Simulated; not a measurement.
# MgSc2S4 (Fd-3m): S_i (6-fold void), q = −1

How does the lattice of MgSc2S4 (Fd-3m) respond to S_i (6-fold void) at charge −1, and which states lie at the filling edge? The model is a cell of 56 host atoms with 1 S put in.

Main program and level: unnamed code; plane-wave PAW DFT, PBEsol; relaxation and single points of a defect supercell at fixed charge in a uniform background.

## Step 1: The starting structure

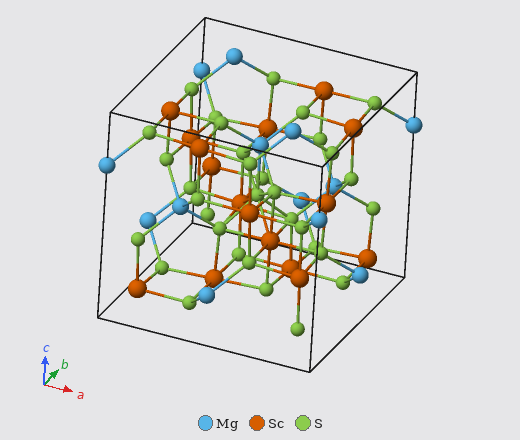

Start, viewed from a free direction; magnesium blue, scandium orange, sulfur green. Some periodic images of atoms are drawn too.

The cell holds 57 atoms: 8 Mg, 16 Sc and 33 S. Cell: a = 10.581 Å, b = 10.581 Å, c = 10.581 Å, α = 90.0°, β = 90.0°, γ = 90.0°. It derives from MgSc2S4 (space group Fd-3m). Nearest the centre at fractional (0.250, 0.250, 0.008): S57 at 0.00 Å, S49 at 2.30 Å, S29 at 2.30 Å, S25 at 2.30 Å, S53 at 2.30 Å, Sc21 at 2.34 Å, Sc17 at 2.34 Å, Mg5 at 2.56 Å. The cell carries charge −1.

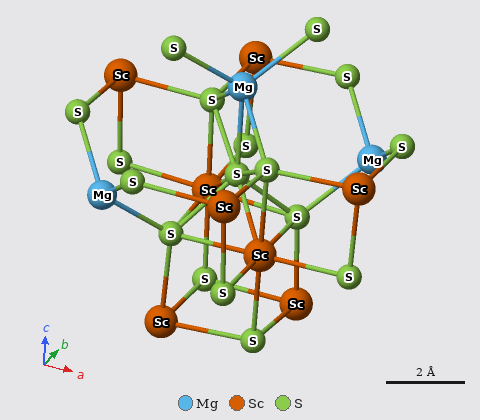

The atoms within 5 Å of the centre.

Known beforehand: the electronic dielectric constant, 6.61, and the static one, 15.67, from a response run on this crystal (DFPT, PBEsol) at that run's own cell.

The cell's shortest repeat is 10.6 Å.

The run is spin-polarised, with the moment locked to 1 μB.

## Step 2: Geometry, PBEsol

Random displacements of about 0.05 Å break the site symmetry at the start, so that the relaxation can reach a distorted minimum if there is one. Forces are taken at one point at (¼, ¼, ¼). The cell holds 1 electron more than the neutral one, with a uniform background that keeps it neutral on the whole. The electron count is odd, so at least one spin is unpaired; this run locks the moment at 1 μB.

File qm1_M1.relax/input.yaml:

```yaml
crystal:
  lattice:
    - [10.58071308, 0.0, 0.0]
    - [0.0, 10.58071308, 0.0]
    - [0.0, 0.0, 10.58071308]
  atoms:
    - { symbol: Mg, position: [0.0, 0.0, 0.0] }
    - { symbol: Mg, position: [0.0, 0.5, 0.5] }
    - { symbol: Mg, position: [0.5, 0.0, 0.5] }
    - { symbol: Mg, position: [0.5, 0.5, 0.0] }
    - { symbol: Mg, position: [0.25, 0.25, 0.25] }
    - { symbol: Mg, position: [0.25, 0.75, 0.75] }
    - { symbol: Mg, position: [0.75, 0.25, 0.75] }
    - { symbol: Mg, position: [0.75, 0.75, 0.25] }
    - { symbol: Sc, position: [0.125, 0.125, 0.625] }
    - { symbol: Sc, position: [0.125, 0.625, 0.125] }
    - { symbol: Sc, position: [0.625, 0.125, 0.125] }
    - { symbol: Sc, position: [0.625, 0.625, 0.625] }
    - { symbol: Sc, position: [0.375, 0.375, 0.625] }
    - { symbol: Sc, position: [0.375, 0.875, 0.125] }
    - { symbol: Sc, position: [0.875, 0.375, 0.125] }
    - { symbol: Sc, position: [0.875, 0.875, 0.625] }
    - { symbol: Sc, position: [0.375, 0.125, 0.875] }
    - { symbol: Sc, position: [0.375, 0.625, 0.375] }
    - { symbol: Sc, position: [0.875, 0.125, 0.375] }
    - { symbol: Sc, position: [0.875, 0.625, 0.875] }
    - { symbol: Sc, position: [0.125, 0.375, 0.875] }
    - { symbol: Sc, position: [0.125, 0.875, 0.375] }
    - { symbol: Sc, position: [0.625, 0.375, 0.375] }
    - { symbol: Sc, position: [0.625, 0.875, 0.875] }
    - { symbol: S, position: [0.38308278, 0.11691722, 0.11691722] }
    - { symbol: S, position: [0.38308278, 0.61691722, 0.61691722] }
    - { symbol: S, position: [0.88308278, 0.11691722, 0.61691722] }
    - { symbol: S, position: [0.88308278, 0.61691722, 0.11691722] }
    - { symbol: S, position: [0.36691722, 0.36691722, 0.86691722] }
    - { symbol: S, position: [0.36691722, 0.86691722, 0.36691722] }
    - { symbol: S, position: [0.86691722, 0.36691722, 0.36691722] }
    - { symbol: S, position: [0.86691722, 0.86691722, 0.86691722] }
    - { symbol: S, position: [0.36691722, 0.13308278, 0.63308278] }
    - { symbol: S, position: [0.36691722, 0.63308278, 0.13308278] }
    - { symbol: S, position: [0.86691722, 0.13308278, 0.13308278] }
    - { symbol: S, position: [0.86691722, 0.63308278, 0.63308278] }
    - { symbol: S, position: [0.11691722, 0.11691722, 0.38308278] }
    - { symbol: S, position: [0.11691722, 0.61691722, 0.88308278] }
    - { symbol: S, position: [0.61691722, 0.11691722, 0.88308278] }
    - { symbol: S, position: [0.61691722, 0.61691722, 0.38308278] }
    - { symbol: S, position: [0.38308278, 0.38308278, 0.38308278] }
    - { symbol: S, position: [0.38308278, 0.88308278, 0.88308278] }
    - { symbol: S, position: [0.88308278, 0.38308278, 0.88308278] }
    - { symbol: S, position: [0.88308278, 0.88308278, 0.38308278] }
    - { symbol: S, position: [0.13308278, 0.36691722, 0.63308278] }
    - { symbol: S, position: [0.13308278, 0.86691722, 0.13308278] }
    - { symbol: S, position: [0.63308278, 0.36691722, 0.13308278] }
    - { symbol: S, position: [0.63308278, 0.86691722, 0.63308278] }
    - { symbol: S, position: [0.13308278, 0.13308278, 0.86691722] }
    - { symbol: S, position: [0.13308278, 0.63308278, 0.36691722] }
    - { symbol: S, position: [0.63308278, 0.13308278, 0.36691722] }
    - { symbol: S, position: [0.63308278, 0.63308278, 0.86691722] }
    - { symbol: S, position: [0.11691722, 0.38308278, 0.11691722] }
    - { symbol: S, position: [0.11691722, 0.88308278, 0.61691722] }
    - { symbol: S, position: [0.61691722, 0.38308278, 0.61691722] }
    - { symbol: S, position: [0.61691722, 0.88308278, 0.11691722] }
  supercell: [1, 1, 1]
  defects: [{ interstitial: { symbol: S, position: [0.25, 0.25, 0.007651] } }]
total_charge: -1
basis:
  ecutwfc: 420
  xc_grid: 2
hamiltonian:
  xc: pbesol
kpoints:
  mp_grid: { grid: [1, 1, 1], shift: [0.25, 0.25, 0.25] }
magnetization:
  spin_polarized: true
  initial_magnetization: 1
  spin_locking: { lock_magnetization: hard }
scf:
  occupations: { method: fixed }
  max_iter: 100
output:
  forces: true
  charged_corrections: { epsilon: 6.61, static_epsilon: 15.67 }
relax:
  f_tol: 0.02
  max_steps: 80
  random_displacement: { amplitude: 0.05, seed: 3832 }
checkpoint:
  write: "../qm1_M1.relax.run"
  compress: false
  write_wavefunctions: true
  write_every: 100000
```

Started as:

```console
> dft run input.yaml --threads 4 --pin off --max-ram 14131MiB --backend cpu --events-out ev --progress --plain --runs-dir out
```

Numbers of over 12 decimals in the logs are rounded to 6 here.

Output:

```text
[... repeated set-up lines and file paths are left out, and long positions are rounded to six places ...]
Engine: dft, aarch64-unknown-linux-gnu
Pseudopotentials: kind: paw
Pseudopotential: Mg, paw, valence charge 10, recommended cutoff 420 eV (normal), Mg.paw
Pseudopotential: Sc, paw, valence charge 11, recommended cutoff 420 eV (normal), Sc.paw
Pseudopotential: S, paw, valence charge 6, recommended cutoff 420 eV (normal), S.paw
Functional definition: PBEsol
  exchange = pbesol_x
  correlation = pbesol_c
Crystal: 57 atoms, lattice volume = 1184.527 Å³
Basis set: ecut = 420 eV, 23031 PW (Γ), exchange–correlation on 144×144×144 points (8 copies of the dense FFT grid, shifted against one another)
Bands: 285, of which v1, the nominal top of the filled ones, is band 228 counted from 1 (227 counted from 0)
Symmetry: 1 space group operations
k-points: 1
Non-local potential: Mg, projectors of the file, l = 0: 3, l = 1: 2, l = 2: 1
Non-local potential: Sc, projectors of the file, l = 0: 3, l = 1: 2, l = 2: 3, l = 3: 1
Non-local potential: S, projectors of the file, l = 0: 2, l = 1: 2, l = 2: 2
PAW form: soft (Blöchl's): semilocal exchange-correlation on the pseudo side does not see the compensation charge
PAW frozen core: Mg, regenerated for the run's functional, and the local potential with it (the file was generated under x = pbe(κ = 0.804, μ = 0.219515), c = pbe(β = 0.066725))
PAW frozen core: Sc, regenerated for the run's functional, and the local potential with it (the file was generated under x = pbe(κ = 0.804, μ = 0.219515), c = pbe(β = 0.066725))
PAW frozen core: S, regenerated for the run's functional, and the local potential with it (the file was generated under x = pbe(κ = 0.804, μ = 0.219515), c = pbe(β = 0.066725))
PAW one-centre angular grid: Mg, 110 points (default); XC on 64 Gauss nodes
PAW one-centre angular grid: Sc, 590 points (default); XC on 64 Gauss nodes
PAW one-centre angular grid: S, 110 points (default); XC on 64 Gauss nodes
Initial density: superposition of atomic densities (chi_scale 0.1, normalization cell, long waves kept (reshape's long-wave potential 0.13 eV rms))
Starting moments: Σ|m| = 1 μB on 57 of 57 sites
Initial wavefunctions: pseudopotential atomic-orbital guess
Functional: x = pbesol(κ = 0.804, μ = 0.123457), c = pbesol(β = 0.046)
SCF iter   1: F=—  HF=-78378.358957 eV  |F-HF|=—  |Δ(HF+E_count)|=         —  Δρ=2.09e-2 (↑2.09e-2 ↓2.08e-2)  dr2=5.77e1  dr2_m=2.10e-2  M=1.000 μB ∫|m|=1.008 μB  β_m=0.30  ethr=3.10e-3  ⟨swp⟩=4.0  Hψ=1718  notcnv=0  defer=106
preconditioner: auto → Resta (q_TF=auto, 2.326 Å⁻¹)  ε∞=6.9  [insulator: Δε(μ)=0.054 eV  Ē_g=7.232 eV  n_scr=250 (ndim 8)  ℏωp=17.5 eV  f_vac=0.000  ε∞_Penn≈6.9]
spin=Collinear: Resta preconditioning applied to the charge; magnetization (m = ρ↑ − ρ↓) channel mixes plain (no charge-response kernel on spin).
SCF iter   2: F=—  HF=-78371.333493 eV  |F-HF|=—  |Δ(HF+E_count)|=    7.03e0  Δρ=1.29e-2 (↑1.23e-2 ↓1.29e-2)  dr2=1.64e1  dr2_m=1.63e-2  M=1.000 μB ∫|m|=1.011 μB  β_m=0.45  ethr=3.10e-3  ⟨swp⟩=3.5  Hψ=840  notcnv=0  defer=108
SCF iter   3: F=—  HF=-78368.610362 eV  |F-HF|=—  |Δ(HF+E_count)|=    2.72e0  Δρ=6.11e-3 (↑6.11e-3 ↓5.67e-3)  dr2=2.55e0  dr2_m=3.70e-2  M=1.000 μB ∫|m|=1.055 μB  β_m=0.60  ethr=3.10e-3  ⟨swp⟩=3.0  Hψ=814  notcnv=0  defer=107
SCF iter   4: F=—  HF=-78368.323959 eV  |F-HF|=—  |Δ(HF+E_count)|=   2.86e-1  Δρ=1.77e-3 (↑1.75e-3 ↓1.77e-3)  dr2=2.31e-1  dr2_m=6.97e-4  M=1.000 μB ∫|m|=1.093 μB  β_m=0.64  ethr=5.61e-4  ⟨swp⟩=3.0  Hψ=740  notcnv=0  defer=109
SCF iter   5: F=—  HF=-78368.332220 eV  |F-HF|=—  |Δ(HF+E_count)|=   8.26e-3  Δρ=7.59e-4 (↑7.59e-4 ↓7.53e-4)  dr2=4.09e-2  dr2_m=8.08e-5  M=1.000 μB ∫|m|=1.102 μB  β_m=0.77  ethr=5.08e-5  ⟨swp⟩=3.0  Hψ=846  notcnv=0  defer=111
SCF iter   6: F=—  HF=-78368.352066 eV  |F-HF|=—  |Δ(HF+E_count)|=   1.98e-2  Δρ=2.70e-4 (↑2.66e-4 ↓2.70e-4)  dr2=5.66e-3  dr2_m=7.18e-6  M=1.000 μB ∫|m|=1.102 μB  β_m=0.86  ethr=8.99e-6  ⟨swp⟩=3.0  Hψ=673  notcnv=0  defer=111
SCF iter   7: F=—  HF=-78368.357657 eV  |F-HF|=—  |Δ(HF+E_count)|=   5.59e-3  Δρ=1.29e-4 (↑1.29e-4 ↓1.26e-4)  dr2=1.29e-3  dr2_m=3.16e-6  M=1.000 μB ∫|m|=1.101 μB  β_m=0.87  ethr=1.24e-6  ⟨swp⟩=2.0  Hψ=983  notcnv=0  defer=111
SCF iter   8: F=—  HF=-78368.358416 eV  |F-HF|=—  |Δ(HF+E_count)|=   7.58e-4  Δρ=4.20e-5 (↑4.20e-5 ↓4.07e-5)  dr2=1.24e-4  dr2_m=3.54e-7  M=1.000 μB ∫|m|=1.100 μB  β_m=0.89  ethr=2.84e-7  ⟨swp⟩=3.0  Hψ=883  notcnv=0  defer=111
SCF iter   9: F=—  HF=-78368.358509 eV  |F-HF|=—  |Δ(HF+E_count)|=   9.35e-5  Δρ=1.45e-5 (↑1.45e-5 ↓1.43e-5)  dr2=1.47e-5  dr2_m=9.36e-9  M=1.000 μB ∫|m|=1.100 μB  β_m=0.91  ethr=2.72e-8  ⟨swp⟩=2.0  Hψ=877  notcnv=0  defer=111
SCF iter  10: F=-78368.358517 eV  HF=-78368.358518 eV  |F-HF|=1.17e-6  |Δ(HF+E_count)|=   8.79e-6  Δρ=5.99e-6 (↑5.95e-6 ↓5.99e-6)  dr2=2.71e-6  dr2_m=1.69e-9  M=1.000 μB ∫|m|=1.100 μB  ethr=2.20e-9  ⟨swp⟩=4.0  Hψ=1684  notcnv=0
SCF 1 converged in 10 iterations: F = -78368.358517 eV  dr2 = 2.71e-6
  greatest PAW one-centre occupation: 1.000 electrons in one spin orbital (limit 2), on the Mg atom at site 1 (counted from 0), in its partial waves of l = 0
relax step   1: F+E_penalty+E_count = -78368.35851683 eV  Δ(F+E_penalty+E_count) = +0.000e0 eV  max|allowed force component| = 2.855e0 eV/Å  Δτ_max = 0.0000 Å  (10 SCF iters, dr2 threshold 1.00e-5 eV, accepted)
[... the SCF cycles and remarks between the steps are left out from here to the last step ...]
relax step   2: F+E_penalty+E_count = -78370.67853524 eV  Δ(F+E_penalty+E_count) = -2.320e0 eV  max|allowed force component| = 1.368e0 eV/Å  Δτ_max = 0.1996 Å  (5 SCF iters, dr2 threshold 1.00e-4 eV, accepted)
relax step   3: F+E_penalty+E_count = -78371.54913273 eV  Δ(F+E_penalty+E_count) = -8.706e-1 eV  max|allowed force component| = 3.679e-1 eV/Å  Δτ_max = 0.1949 Å  (5 SCF iters, dr2 threshold 1.00e-4 eV, accepted)
relax step   4: F+E_penalty+E_count = -78371.64272731 eV  Δ(F+E_penalty+E_count) = -9.359e-2 eV  max|allowed force component| = 2.671e-1 eV/Å  Δτ_max = 0.2000 Å  (7 SCF iters, dr2 threshold 9.80e-6 eV, accepted)
relax step   5: F+E_penalty+E_count = -78371.82616422 eV  Δ(F+E_penalty+E_count) = -1.834e-1 eV  max|allowed force component| = 5.978e-1 eV/Å  Δτ_max = 0.2000 Å  (7 SCF iters, dr2 threshold 5.16e-6 eV, accepted)
relax step   6: F+E_penalty+E_count = -78372.00588188 eV  Δ(F+E_penalty+E_count) = -1.797e-1 eV  max|allowed force component| = 5.403e-1 eV/Å  Δτ_max = 0.1950 Å  (6 SCF iters, dr2 threshold 1.00e-4 eV, accepted)
[...]
relax step  12: F+E_penalty+E_count = -78372.66811879 eV  Δ(F+E_penalty+E_count) = -3.694e-2 eV  max|allowed force component| = 2.977e-1 eV/Å  Δτ_max = 0.2000 Å  (8 SCF iters, dr2 threshold 1.08e-6 eV, accepted)
relax step  13: F+E_penalty+E_count = -78372.69746855 eV  Δ(F+E_penalty+E_count) = -2.935e-2 eV  max|allowed force component| = 4.436e-1 eV/Å  Δτ_max = 0.2000 Å  (7 SCF iters, dr2 threshold 5.54e-6 eV, accepted)
relax step  14: F+E_penalty+E_count = -78372.73037812 eV  Δ(F+E_penalty+E_count) = -3.291e-2 eV  max|allowed force component| = 3.427e-1 eV/Å  Δτ_max = 0.1969 Å  (5 SCF iters, dr2 threshold 1.00e-4 eV, accepted)
relax step  15: F+E_penalty+E_count = -78372.82026738 eV  Δ(F+E_penalty+E_count) = -8.989e-2 eV  max|allowed force component| = 1.509e-1 eV/Å  Δτ_max = 0.2000 Å  (6 SCF iters, dr2 threshold 7.01e-5 eV, accepted)
relax step  16: F+E_penalty+E_count = -78372.84236567 eV  Δ(F+E_penalty+E_count) = -2.210e-2 eV  max|allowed force component| = 2.594e-1 eV/Å  Δτ_max = 0.2000 Å  (7 SCF iters, dr2 threshold 4.41e-6 eV, accepted)
relax step  17: F+E_penalty+E_count = -78372.86433983 eV  Δ(F+E_penalty+E_count) = -2.197e-2 eV  max|allowed force component| = 3.634e-1 eV/Å  Δτ_max = 0.0601 Å  (7 SCF iters, dr2 threshold 1.30e-5 eV, accepted)
relax step  18: F+E_penalty+E_count = -78372.89759376 eV  Δ(F+E_penalty+E_count) = -3.325e-2 eV  max|allowed force component| = 4.452e-1 eV/Å  Δτ_max = 0.1946 Å  (7 SCF iters, dr2 threshold 1.00e-4 eV, accepted)
relax step  19: F+E_penalty+E_count = -78372.95145070 eV  Δ(F+E_penalty+E_count) = -5.386e-2 eV  max|allowed force component| = 4.736e-1 eV/Å  Δτ_max = 0.1925 Å  (6 SCF iters, dr2 threshold 1.00e-4 eV, accepted)
relax step  20: F+E_penalty+E_count = -78373.00078787 eV  Δ(F+E_penalty+E_count) = -4.934e-2 eV  max|allowed force component| = 1.838e-1 eV/Å  Δτ_max = 0.1119 Å  (5 SCF iters, dr2 threshold 1.00e-4 eV, accepted)
relax step  21: F+E_penalty+E_count = -78373.01227923 eV  Δ(F+E_penalty+E_count) = -1.149e-2 eV  max|allowed force component| = 6.228e-2 eV/Å  Δτ_max = 0.0413 Å  (6 SCF iters, dr2 threshold 5.09e-6 eV, accepted)
relax step  22: F+E_penalty+E_count = -78373.01416637 eV  Δ(F+E_penalty+E_count) = -1.887e-3 eV  max|allowed force component| = 7.454e-3 eV/Å  Δτ_max = 0.0098 Å  (5 SCF iters, dr2 threshold 4.45e-7 eV, accepted)
iter 1 solved again at ethr=8.78e-11 eV; its pass at ethr=3.10e-3 eV (dr2=4.00e-7 eV) is discarded
SCF iter   1: F=—  HF=-78373.014166 eV  |F-HF|=—  |Δ(HF+E_count)|=         —  Δρ=2.22e-6 (↑2.22e-6 ↓2.16e-6)  dr2=4.00e-7  dr2_m=5.65e-10  M=1.000 μB ∫|m|=1.086 μB  β_m=0.30  ethr=8.78e-11  ⟨swp⟩=1.0  Hψ=1384  notcnv=0  defer=104
SCF iter   2: F=—  HF=-78373.014166 eV  |F-HF|=—  |Δ(HF+E_count)|=   1.16e-8  Δρ=1.62e-6 (↑1.62e-6 ↓1.62e-6)  dr2=2.27e-7  dr2_m=2.30e-10  M=1.000 μB ∫|m|=1.086 μB  β_m=0.65  ethr=8.78e-11  ⟨swp⟩=2.0  Hψ=469  notcnv=0  defer=104
SCF iter   3: F=-78373.014166 eV  HF=-78373.014166 eV  |F-HF|=6.40e-10  |Δ(HF+E_count)|=   5.85e-8  Δρ=6.27e-7 (↑6.27e-7 ↓5.82e-7)  dr2=3.84e-8  dr2_m=5.77e-11  M=1.000 μB ∫|m|=1.086 μB  ethr=2.20e-11  ⟨swp⟩=2.0  Hψ=1403  notcnv=0
SCF 23 converged in 3 iterations: F = -78373.014166 eV  dr2 = 3.84e-8
relax step  23: F+E_penalty+E_count = -78373.01416648 eV  Δ(F+E_penalty+E_count) = -1.143e-7 eV  max|allowed force component| = 7.473e-3 eV/Å  Δτ_max = 0.0000 Å  (3 SCF iters, accepted)
NSCF: frozen V_eff on 1 k-points
the band table was solved once a step of the walk had ended and its energy, with any forces and stress, was formed, with the checks that follow a solve (2449 applications of the Hamiltonian). They found nothing against the state; [...]
SCF converged after 3 iterations
Magnetization: 1.0000 μB (228.0000 up, 227.0000 down)
Absolute magnetization: 1.0864 μB (∫|ρ↑−ρ↓|, with the PAW one-centre terms)
Spin contamination: 0.0004 ħ² per cell (⟨S²⟩ above its minimum at these occupations)
Per-site moments (μB) at R_I (Å): [(0.00513445, 0.991882), (0.00843727, 1.003604), (0.00695046, 1.001096), [... 54 left out ...]
Free energy (F): -78373.014166 eV
Harris-Foulkes:  -78373.014166 eV  (|F-HF|=6.40e-10)
Internal energy: -78373.014166 eV  (E = F + TS)
E sigma→0 (E₀):  -78373.014166 eV
Fermi energy:    7.935372 (↑ 7.935372, ↓ 6.145007) eV
--- Per-component energies (eV) ---
  E_band       = -5723.371539
  E_kinetic    = 8375.300400
  E_local      = -33325.492514  (includes V_loc(G=0)·N_el)
  E_nonlocal   = 3011.346553
  E_hartree    = 11866.815217
  E_xc         = -5107.817686
  E_vxc        = -5307.052848  (∫ρ·V_xc dr)
  E_paw        = -36427.666247  (= ΣΔE_a)
  E_vpaw       = -2211.099446  (= ΣTr[D̂ρ^β])
  E_aug_tail   = 0.000191  (compensation charges beyond the density's cutoff)
  E_ewald      = -26770.079707
  E_core_change = 4.579626  (= ΣΔE_core)
  E_smearing   = -0.000000  (= −TS)
  E_closure    = 0.000000  (closes the sum)
  E_deformation_potential = -13.696681  (in the stress; not in F)
  Σ components = -78373.014166   (vs F -78373.014166, Δ=0.00e0)
--- Forces (eV/Å), atoms counted from 1 ---
  atom   1  Mg    -0.00341834    -0.00465664     0.00016260
  atom   2  Mg     0.00190567    -0.00082508     0.00089068
  [... 1 atom left out ...]
  atom   4  Mg    -0.00077374     0.00033895    -0.00251128
  atom   5  Mg    -0.00154339     0.00240812    -0.00379512
  [... 11 atoms left out ...]
  atom  17  Sc    -0.00218431    -0.00309855     0.00303195
  [... 3 atoms left out ...]
  atom  21  Sc     0.00747299    -0.00332336     0.00241938
  [... 3 atoms left out ...]
  atom  25  S      0.00242987    -0.00380939    -0.00046075
  [... 3 atoms left out ...]
  atom  29  S     -0.00251368     0.00134261     0.00032341
  [... 19 atoms left out ...]
  atom  49  S     -0.00322653    -0.00054641     0.00266783
  [... 3 atoms left out ...]
  atom  53  S      0.00447222     0.00062626     0.00055107
  [... 3 atoms left out ...]
  atom  57  S      0.00438531     0.00630415    -0.00546045
  max |Σ_I F_I| component: 3.19e-5 eV/Å
--- Charged-cell corrections in eV (Makov–Payne, q = -1.000 e, ε = 15.670) ---
  F (periodic)     = -78373.014166  (uncorrected; the corrections below are reported, never added to it)
  E_corr1          = +0.123209  (monopole, q²α_M/2εL)
  F Makov-Payne    = -78372.890957  (F + E_corr1; no measured alignment; for a localised charge, not one spread in a band: unchecked)
  no potential alignment in this run, which stands beside a crystal: run the host's input off dft write-host-input, and read the two finished runs by dft place-levels (neither reads a slab, a wire or a sheet, whose cell leaves a vacuum)
--- Band table (eV) ---
  k-point 0 ↑: bands = ["-68.2909", "-68.2908", "-68.2720", "-68.2661", [... 277 left out ...] "10.2922", "10.3227", "10.3507", "10.3755"]
  k-point 0 ↓: bands = ["-68.2884", "-68.2868", "-68.2690", "-68.2624", [... 277 left out ...] "10.3117", "10.3424", "10.3727", "10.3992"]
--- Relaxed structure (23 steps of the walk, 23 accepted, 0 SCFs on fresh bases) ---
  F+E_penalty+E_count = -78373.01416648 eV   max|allowed force component| = 7.473e-3 eV/Å
  atoms:
    - { symbol: Mg, position: [-0.009208, -0.007468, 0.013463] }
    - { symbol: Mg, position: [0.002515, 0.500662, 0.504245] }
    [... 1 atom left out ...]
    - { symbol: Mg, position: [0.502235, 0.503072, 0.000294] }
    - { symbol: Mg, position: [0.254904, 0.253064, 0.246444] }
    [... 11 atoms left out ...]
    - { symbol: Sc, position: [0.362045, 0.122644, 0.881168] }
    [... 3 atoms left out ...]
    - { symbol: Sc, position: [0.129156, 0.398184, 0.877667] }
    [... 3 atoms left out ...]
    - { symbol: S, position: [0.392189, 0.115305, 0.125345] }
    [... 3 atoms left out ...]
    - { symbol: S, position: [0.370528, 0.369432, 0.868007] }
    [... 19 atoms left out ...]
    - { symbol: S, position: [0.140037, 0.036022, 0.828017] }
    [... 3 atoms left out ...]
    - { symbol: S, position: [0.119266, 0.394723, 0.123086] }
    [... 3 atoms left out ...]
    - { symbol: S, position: [0.137224, 0.177932, -0.031316] }
```

Run time: 7.8 min. Hardware: 4 threads of Arm Neoverse V2, shared host; peak memory 3.5 GiB; 31 min of CPU time.

[end of part 1 of 2]

[Logs are printed without paths, hosts, clocks, repeated set-up lines and the standing remarks that a program may print on its own settings, such as how far it seeks lower states.]

[Hosts, paths, dates, database ids (printed as entryN), source tags and the programs' standing remarks are cut or masked in the printed files.]

[A defect's name tells the site on which it was built; relaxed atoms can leave that site.]

[For some hosts the program warned that the k-mesh of the response run may be too coarse for force constants and the static dielectric constant; such warnings are not shown here.]
